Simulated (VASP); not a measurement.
# Match the bands to the compounds

SnS and SnSe in one structure type (Pnma), both calculated in VASP with the r²SCAN functional. They differ in one element alone, S and Se, which stand in one column of the periodic table. Each panel has its zero at its own valence-band top.

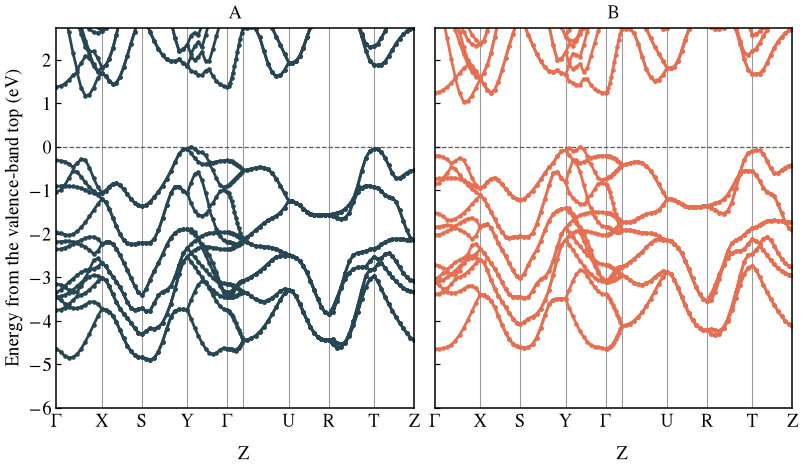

**Which panel shows which compound? The gap falls down the column in these runs.**

A is SnS and B is SnSe.

| compound | a (Å) | gap on the path (eV) | kind | valence top | conduction bottom |
| --- | --- | --- | --- | --- | --- |
| SnS | 11.38 | 1.17 | indirect | between Y and Γ (about 9 % of the way from Y) | between X and Γ (about 36 % of the way from X) |
| SnSe | 11.66 | 1.04 | indirect | between Y and Γ (about 36 % of the way from Y) | between X and Γ (about 36 % of the way from X) |

Both gaps are indirect on this path. Spin–orbit coupling is left out, which matters most for the heaviest of them.

Wall times of the underlying runs (VASP, SCF and bands, r2SCAN, 8 atoms, k-mesh 2×6×5, cutoff 400 eV), on shared hosts:

| formula | hardware | wall time |
| --- | --- | --- |
| SnS | 4 MPI ranks of AMD EPYC 7R43 (Zen 3) | 16 min |
| SnSe | 8 MPI ranks of Intel Xeon 6975P-C (Granite Rapids) | 3.2 min |
